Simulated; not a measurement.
# The band structure of KTaO₃ by LDA, PBEsol and r²SCAN

KTaO₃, cubic, space group Pm3̄m (No. 221); a = 3.988 Å. The same cell and path were run with LDA, PBEsol and r²SCAN. Each set has its zero at its own valence-band top.

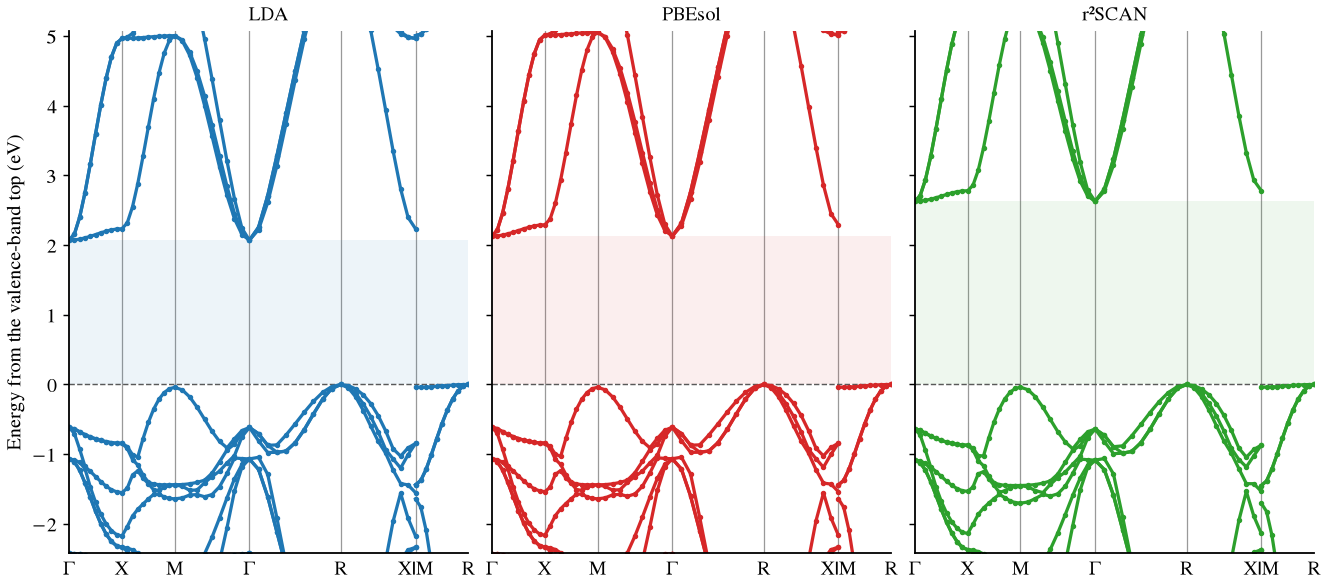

| functional | gap on the path (eV) | smallest vertical gap (eV) | valence top | conduction bottom |
| --- | --- | --- | --- | --- |
| LDA | 2.07 | 2.69 | R | Γ |
| PBEsol | 2.13 | 2.74 | R | Γ |
| r²SCAN | 2.63 | 3.27 | R | Γ |

r²SCAN gives the widest gap on this path, 2.63 eV, and LDA the narrowest, 2.07 eV: 0.56 eV apart. Both band edges stay at the same points. Spin–orbit coupling is left out; with Ta in the crystal it would split and shift some of these bands, gaps included.

Values given without a source come from calculations.

Wall times of the underlying runs (SCF, optical response and bands, KTaO3, 5 atoms, k-mesh 6×6×6, dense mesh 8×8×8), all on 4 threads of AMD EPYC 9R45 (Zen 5), shared host:

| level | cutoff | wall time |
| --- | --- | --- |
| PBEsol | 420 eV | 5.9 s |
| LDA | 420 eV | 5.8 s |
| r2SCAN | 500 eV | 8.1 s |
